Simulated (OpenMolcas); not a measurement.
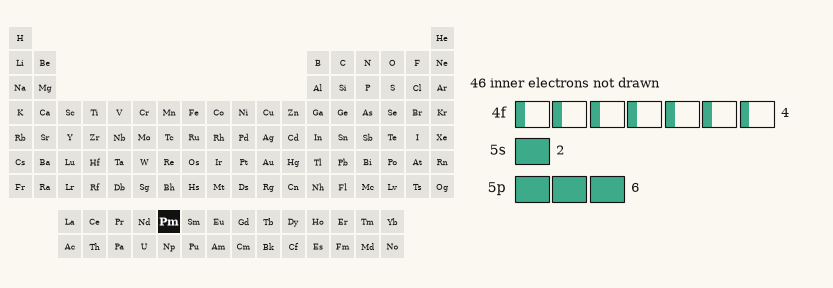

Left, the place of promethium in the periodic table; right, the outer shells of the leading configuration of the lowest level: a box for each of the 2l + 1 orbitals, shaded by the share of the shell that is filled, with the electron count at the right.

# Run report: Pm³⁺, multiconfigurational calculation (part 1 of 2)

Pm³⁺, among 7 point charges of −1 e at 2.57 Å, pentagonal bipyramid (D5h), axial distortion 1.17, whose field is part of the energies. Computed at this level: state-averaged CASSCF, active space 4 electrons in the shell 4f, basis ANO-RCC-VDZP, DKH2 scalar Hamiltonian, spin-orbit coupling by RASSI with atomic mean-field integrals (OpenMolcas).

## Summary

- outcome: converged
- energy of the lowest spin-free term: −10015.04389 hartree
- energy of the lowest spin-orbit level: −10015.06372 hartree
- largest spread among components of a term: 0.1 cm⁻¹
- hardware: 1 CPU thread, shared host
- wall time: 77 s

## Remarks

Without dynamic correlation the splittings between terms come out too large, often by 20 to 50 %. To bear in mind: high states of lower spin left out of the spin-orbit mixing; point charges have no covalency; spin-free states above about 39,000 cm⁻¹ are left out of the spin-orbit step.

## Input file
```
&GATEWAY
Coord
1

Pm 0.0 0.0 0.0
Basis=ANO-RCC-VDZP
Group=NoSym
NoMove
AngMom=0.0 0.0 0.0
AMFI
XField
7 Angstrom 0
2.570000 0.000000 0.000000 -1.000000
0.794174 2.444215 0.000000 -1.000000
-2.079174 1.510608 0.000000 -1.000000
-2.079174 -1.510608 0.000000 -1.000000
0.794174 -2.444215 0.000000 -1.000000
0.000000 0.000000 3.006900 -1.000000
0.000000 0.000000 -3.006900 -1.000000
&SEWARD
&RASSCF
FileOrb=start.orb
Symmetry=1
Spin=5
nActEl=4 0 0
Inactive=27
Ras2=7
CIRoot=35 35 1
SDav=35
CIMx=300
Iter=120 100
PrWF=0.3
OrbListing=Nothing
MaxOrb=0
>>> COPY $Project.JobIph JOB001
&RASSCF
FileOrb=start.orb
Symmetry=1
Spin=3
nActEl=4 0 0
Inactive=27
Ras2=7
CIRoot=162 162 1
SDav=210
CIMx=300
Iter=120 100
PrWF=0.3
OrbListing=Nothing
MaxOrb=0
CIOnly
>>> COPY $Project.JobIph JOB002
&RASSCF
FileOrb=start.orb
Symmetry=1
Spin=1
nActEl=4 0 0
Inactive=27
Ras2=7
CIRoot=162 162 1
SDav=196
CIMx=300
Iter=120 100
PrWF=0.3
OrbListing=Nothing
MaxOrb=0
CIOnly
>>> COPY $Project.JobIph JOB003
&RASSI
NrOfJobIphs=3 32 106 31
1 2 3 4 5 6 7 8 9 10 11 12 13 14 15 16 17 18 19 20 21 22 23 24 25 26 27
28 29 30 31 32
1 2 3 4 5 6 7 8 9 10 11 12 13 14 15 16 17 18 19 20 21 22 23 24 25 26 27
28 29 30 31 32 33 34 35 36 37 38 39 40 41 42 43 44 45 46 47 48 49 50 51
52 53 54 55 56 57 58 59 60 61 62 63 64 65 66 67 68 69 70 71 72 73 74 75
76 77 78 79 80 81 82 83 84 85 86 87 88 89 90 91 92 93 94 95 96 97 98 99
100 101 102 103 104 105 106
1 2 3 4 5 6 7 8 9 10 11 12 13 14 15 16 17 18 19 20 21 22 23 24 25 26 27
28 29 30 31
IphNames
JOB001
JOB002
JOB003
EJob
SpinOrbit
DIPRint=1.0
SOCoupling=1000.0
Subsets=2
Property=9
'ANGMOM' 1 'ANGMOM' 2 'ANGMOM' 3 'MLTPL  1' 1 'MLTPL  1' 2 'MLTPL  1' 3
'AMFI' 1 'AMFI' 2 'AMFI' 3
SOProperty=3
'ANGMOM' 1 'ANGMOM' 2 'ANGMOM' 3
```

The file start.orb holds starting orbitals from an earlier step. A driver script formed the levels outside the program, from RASSI's spin-orbit matrix and the active-space energies, averaged over the components of each term or state.

Command:
```bash
OMP_NUM_THREADS=1 MOLCAS_MEM=2252 MOLCAS_PROJECT=a pymolcas a.inp > a.log  # once for each step of the input, in one work folder
```

## Output (extracts)
```
--- SEWARD ---
Basis set label: PM.ANO-RCC...7S6P4D2F1G.

      Electronic valence basis set:
      ------------------
      Associated Effective Charge  61.000000 au
      Associated Actual Charge     61.000000 au
      Nuclear Model: Point charge

      Shell  nPrim  nBasis  Cartesian Spherical Contaminant
         s      25       7        X
         p      22       6        X
         d      15       4                 X
         f      11       2                 X
         g       4       1                 X
                  Relativistic Douglas-Kroll-Hess integrals:
                    - DKH order of Hamiltonian: 2
                    - DKH order of Properties : 0
                  Atomic mean-field integrals
--- RASSCF ---
Wave function specifications:
      -----------------------------

      Number of closed shell electrons          54
      Number of electrons in active shells       4
      Max number of holes in RAS1 space          0
      Max nr of electrons in RAS3 space          0
      Number of inactive orbitals               27
      Number of active orbitals                  7
      Number of secondary orbitals              34
      Spin quantum number                      2.0
      State symmetry                             1
Orbital specifications:
      -----------------------

      Symmetry species                           1
                                                 a
      Frozen orbitals                            0
      Inactive orbitals                         27
      Active orbitals                            7
      RAS1 orbitals                              0
      RAS2 orbitals                              7
      RAS3 orbitals                              0
      Secondary orbitals                        34
      Deleted orbitals                           0
      Number of basis functions                 68
      Number of CSFs                            35
      Number of root(s) required                35
      Iter CI   SX   CI       RASSCF       Energy    max ROT     max BLB   max BLB  Level Ln srch  Step   QN
          iter iter root      energy       change     param      element    value   shift minimum  type update
 Nr of preliminary CI iterations:   1
      Total energies have been shifted. Add               -10000.00 au
        1   1    8    0   -14.82865662    0.00E+00  -1.03E-01*  25  40 1 -2.92E-01*  0.11   0.00    SX    NO
        2   1    8    0   -14.94623679   -1.18E-01*  5.66E-02   20  44 1 -1.24E-01*  0.51   0.00    SX    NO
        3   1    8    0   -14.96970877   -2.35E-02* -2.10E-02   21  45 1  4.85E-02*  0.34   0.00    SX    NO
        4   1    8    0   -14.97303334   -3.32E-03*  1.12E-02   22  46 1 -2.28E-02*  0.41   0.00    SX    NO
        5   1    7    0   -14.97383228   -7.99E-04*  3.29E-03   21  45 1  1.08E-02*  0.38   0.69    QN   YES
        6   1    6    0   -14.97404309   -2.11E-04*  1.58E-04   25  37 1  5.79E-04*  0.39   1.01    QN   YES
        7   1    5    0   -14.97404349   -3.98E-07* -7.29E-05   25  37 1  1.77E-04*  0.39   1.40    QN   YES
        8   1    4    0   -14.97404353   -4.37E-08*  1.14E-05   25  32 1 -1.27E-05   0.39   1.01    QN   YES
        9   1    4    0   -14.97404353   -3.82E-10   3.70E-06   25  32 1 -5.25E-06   0.39   1.16    QN   YES
      Convergence after  9 iterations
       10   1    4    0   -14.97404353   -8.91E-11   3.70E-06   21  45 1  1.10E-06   0.39   1.16    QN   YES
      Natural orbitals and occupation numbers for root  1
      sym 1:   0.500000   0.499983   0.500000   1.000000   0.500017   0.500000   0.500000
      Natural orbitals and occupation numbers for root  2
      sym 1:   0.500000   0.500017   0.500000   1.000000   0.499983   0.500000   0.500000
      Natural orbitals and occupation numbers for root  3
      sym 1:   0.500000   0.500000   1.000000   0.000000   1.000000   0.500000   0.500000
::    RASSCF root number  1 Total energy: -10015.04388694
::    RASSCF root number  2 Total energy: -10015.04388694
::    RASSCF root number  3 Total energy: -10015.04375899
::    RASSCF root number  4 Total energy: -10015.04375897
::    RASSCF root number  5 Total energy: -10015.04352802
::    RASSCF root number  6 Total energy: -10015.04352802
::    RASSCF root number  7 Total energy: -10015.04319934
::    RASSCF root number  8 Total energy: -10015.04319934
::    RASSCF root number  9 Total energy: -10015.04285604
::    RASSCF root number 10 Total energy: -10015.04285604
::    RASSCF root number 11 Total energy: -10015.04259998
::    RASSCF root number 12 Total energy: -10015.04259998
::    RASSCF root number 13 Total energy: -10015.04250577
::    RASSCF root number 14 Total energy: -10014.97458500
::    RASSCF root number 15 Total energy: -10014.97458500
::    RASSCF root number 16 Total energy: -10014.97453402
::    RASSCF root number 17 Total energy: -10014.97445704
::    RASSCF root number 18 Total energy: -10014.97445704
::    RASSCF root number 19 Total energy: -10014.97407868
::    RASSCF root number 20 Total energy: -10014.97314632
::    RASSCF root number 21 Total energy: -10014.97314632
::    RASSCF root number 22 Total energy: -10014.93483922
::    RASSCF root number 23 Total energy: -10014.93475975
::    RASSCF root number 24 Total energy: -10014.93475975
::    RASSCF root number 25 Total energy: -10014.93465306
::    RASSCF root number 26 Total energy: -10014.93465306
::    RASSCF root number 27 Total energy: -10014.93421591
::    RASSCF root number 28 Total energy: -10014.93421591
::    RASSCF root number 29 Total energy: -10014.93396622
::    RASSCF root number 30 Total energy: -10014.93396622
--- RASSCF ---
Wave function specifications:
      -----------------------------

      Number of closed shell electrons          54
      Number of electrons in active shells       4
      Max number of holes in RAS1 space          0
      Max nr of electrons in RAS3 space          0
      Number of inactive orbitals               27
      Number of active orbitals                  7
      Number of secondary orbitals              34
      Spin quantum number                      1.0
      State symmetry                             1
Orbital specifications:
      -----------------------

      Symmetry species                           1
                                                 a
      Frozen orbitals                            0
      Inactive orbitals                         27
      Active orbitals                            7
      RAS1 orbitals                              0
      RAS2 orbitals                              7
      RAS3 orbitals                              0
      Secondary orbitals                        34
      Deleted orbitals                           0
      Number of basis functions                 68
      Number of CSFs                           210
      Number of root(s) required               162
      Iter CI   SX   CI       RASSCF       Energy    max ROT     max BLB   max BLB  Level Ln srch  Step   QN
          iter iter root      energy       change     param      element    value   shift minimum  type update
 Nr of preliminary CI iterations:   1
        1   1    0    0-10014.87990183    0.00E+00   0.00E+00   31  56 1 -6.74E-03*  0.00   0.00    SX    NO
      Natural orbitals and occupation numbers for root  1
      sym 1:   0.538287   0.538287   0.599284   0.564055   0.580401   0.599284   0.580401
      Natural orbitals and occupation numbers for root  2
      sym 1:   0.539717   0.539632   0.592779   0.598269   0.579171   0.551380   0.599051
      Natural orbitals and occupation numbers for root  3
      sym 1:   0.551380   0.539632   0.599051   0.539717   0.579171   0.598269   0.592779
::    RASSCF root number  1 Total energy: -10014.96095438
::    RASSCF root number  2 Total energy: -10014.96093206
::    RASSCF root number  3 Total energy: -10014.96093206
::    RASSCF root number  4 Total energy: -10014.96086918
::    RASSCF root number  5 Total energy: -10014.96086918
::    RASSCF root number  6 Total energy: -10014.96077690
::    RASSCF root number  7 Total energy: -10014.96077690
::    RASSCF root number  8 Total energy: -10014.96067043
::    RASSCF root number  9 Total energy: -10014.96067043
::    RASSCF root number 10 Total energy: -10014.96056535
::    RASSCF root number 11 Total energy: -10014.96056518
::    RASSCF root number 12 Total energy: -10014.96047536
::    RASSCF root number 13 Total energy: -10014.96047536
::    RASSCF root number 14 Total energy: -10014.96041360
::    RASSCF root number 15 Total energy: -10014.96041360
::    RASSCF root number 16 Total energy: -10014.93870264
::    RASSCF root number 17 Total energy: -10014.93870255
::    RASSCF root number 18 Total energy: -10014.93848409
::    RASSCF root number 19 Total energy: -10014.93848409
::    RASSCF root number 20 Total energy: -10014.93791958
::    RASSCF root number 21 Total energy: -10014.93791958
::    RASSCF root number 22 Total energy: -10014.93724974
::    RASSCF root number 23 Total energy: -10014.93724974
::    RASSCF root number 24 Total energy: -10014.93671611
::    RASSCF root number 25 Total energy: -10014.93671611
::    RASSCF root number 26 Total energy: -10014.93651350
::    RASSCF root number 27 Total energy: -10014.92985648
::    RASSCF root number 28 Total energy: -10014.92985648
::    RASSCF root number 29 Total energy: -10014.92938722
::    RASSCF root number 30 Total energy: -10014.92938722
--- RASSCF ---
Wave function specifications:
      -----------------------------

      Number of closed shell electrons          54
      Number of electrons in active shells       4
      Max number of holes in RAS1 space          0
      Max nr of electrons in RAS3 space          0
      Number of inactive orbitals               27
      Number of active orbitals                  7
      Number of secondary orbitals              34
      Spin quantum number                      0.0
      State symmetry                             1
Orbital specifications:
      -----------------------

      Symmetry species                           1
                                                 a
      Frozen orbitals                            0
      Inactive orbitals                         27
      Active orbitals                            7
      RAS1 orbitals                              0
      RAS2 orbitals                              7
      RAS3 orbitals                              0
      Secondary orbitals                        34
      Deleted orbitals                           0
      Number of basis functions                 68
      Number of CSFs                           196
      Number of root(s) required               162
      Iter CI   SX   CI       RASSCF       Energy    max ROT     max BLB   max BLB  Level Ln srch  Step   QN
          iter iter root      energy       change     param      element    value   shift minimum  type update
 Nr of preliminary CI iterations:   1
        1   1    0    0-10014.81013129    0.00E+00   0.00E+00   31  56 1 -1.20E-02*  0.00   0.00    SX    NO
      Natural orbitals and occupation numbers for root  1
      sym 1:   0.414120   0.689742   0.418459   0.955359   0.414120   0.689742   0.418458
      Natural orbitals and occupation numbers for root  2
      sym 1:   0.734873   0.658725   0.396097   0.890922   0.216138   0.633462   0.469783
      Natural orbitals and occupation numbers for root  3
      sym 1:   0.216139   0.396097   0.469783   0.890922   0.734873   0.658725   0.633462
::    RASSCF root number  1 Total energy: -10014.91124879
::    RASSCF root number  2 Total energy: -10014.91119791
::    RASSCF root number  3 Total energy: -10014.91119791
::    RASSCF root number  4 Total energy: -10014.91105044
::    RASSCF root number  5 Total energy: -10014.91105044
::    RASSCF root number  6 Total energy: -10014.91081969
::    RASSCF root number  7 Total energy: -10014.91081969
::    RASSCF root number  8 Total energy: -10014.91052098
::    RASSCF root number  9 Total energy: -10014.91052098
::    RASSCF root number 10 Total energy: -10014.91016292
::    RASSCF root number 11 Total energy: -10014.91016289
::    RASSCF root number 12 Total energy: -10014.90973594
::    RASSCF root number 13 Total energy: -10014.90973594
::    RASSCF root number 14 Total energy: -10014.90919815
::    RASSCF root number 15 Total energy: -10014.90919815
::    RASSCF root number 16 Total energy: -10014.90845580
::    RASSCF root number 17 Total energy: -10014.90845580
::    RASSCF root number 18 Total energy: -10014.89562208
::    RASSCF root number 19 Total energy: -10014.89562208
::    RASSCF root number 20 Total energy: -10014.89493091
::    RASSCF root number 21 Total energy: -10014.89493091
::    RASSCF root number 22 Total energy: -10014.89487672
::    RASSCF root number 23 Total energy: -10014.88459027
::    RASSCF root number 24 Total energy: -10014.88459027
::    RASSCF root number 25 Total energy: -10014.88447336
::    RASSCF root number 26 Total energy: -10014.88447336
::    RASSCF root number 27 Total energy: -10014.88346353
::    RASSCF root number 28 Total energy: -10014.88346353
::    RASSCF root number 29 Total energy: -10014.88254858
::    RASSCF root number 30 Total energy: -10014.88254858
```

(Continued in part 2.)
